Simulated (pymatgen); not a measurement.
# SrMg₂: powder lines when the lattice is scaled

SrMg₂ in the cubic space group Fd3̄m; a = 9.090 Å (computed by DFT). Kinematic patterns for X-rays of 0.3542 Å, computed for this cell and for copies with all axes scaled by −1.0 % and +0.5 %.

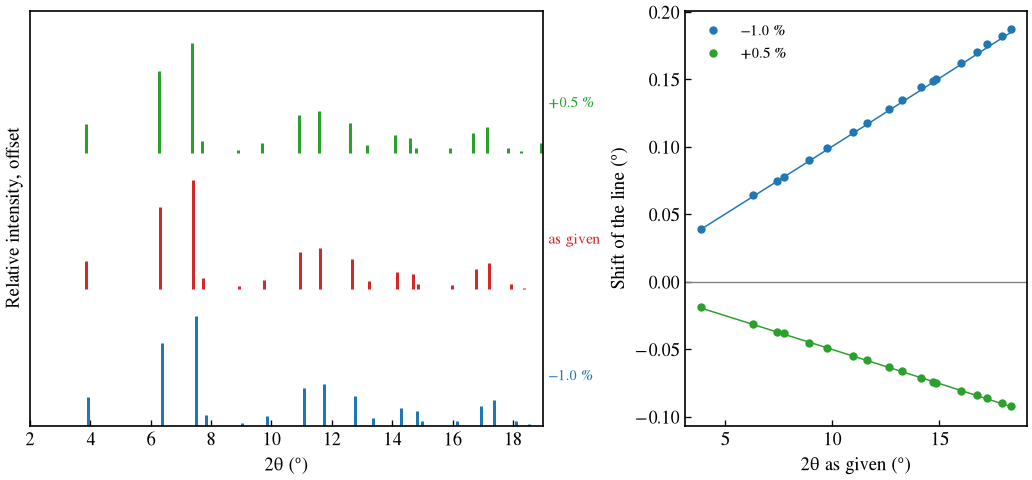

When every axis shrinks by 1.0 %, (111) at 3.87° moves by 0.04° and (733) at 18.35° by 0.19°. Differentiating Bragg's law gives Δ(2θ) = −2 tan θ · Δd/d (the curves on the right), so the same strain shifts lines at high angles most. That's why lattice constants are best taken from them. The run says nothing on whether this crystal structure is the stable one.

Run times and hardware (pymatgen, X-ray powder pattern, SrMg2): 3 runs, 1.8 s each, on 1 thread of Arm Neoverse V1, shared host.
